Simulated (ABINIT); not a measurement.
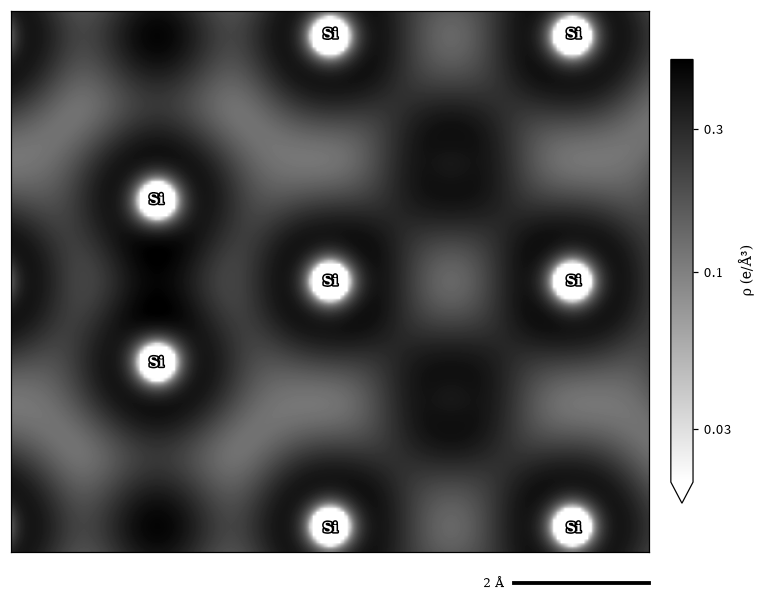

Figure. Si. Valence pseudo-density on the (011̄) plane of the conventional cell.

Space group Cmce; a structure from a database of computed crystals, not necessarily the ambient phase; computed pressure about −3 GPa in this cell.

These are results of Kohn-Sham DFT of a periodic cell, LDA, JTH PAW LDA v2.0 in ABINIT 10.8.3, not measurements.

In a PAW calculation such maps are meaningful between the atoms, not at the nuclei.

> Read the bonding off the picture.

The section cuts through Si sites. Atoms just off the plane (Si, 0.6 Å away) can leave unmarked features too. Si–Si (2.41 Å): ρ at the midpoint is about 0.48 e/Å³. Between the atoms the lowest density in this plane is 0.11 e/Å³.

Run time: the LDA band structure behind this (8 atoms in its input) needed 34 s (wall time) on 4 MPI ranks of AMD EPYC 9R45 (Zen 5). The command was `mpirun --bind-to none -np 4 abinit run.abi > log 2>&1`. The host was shared, so the time is rough.
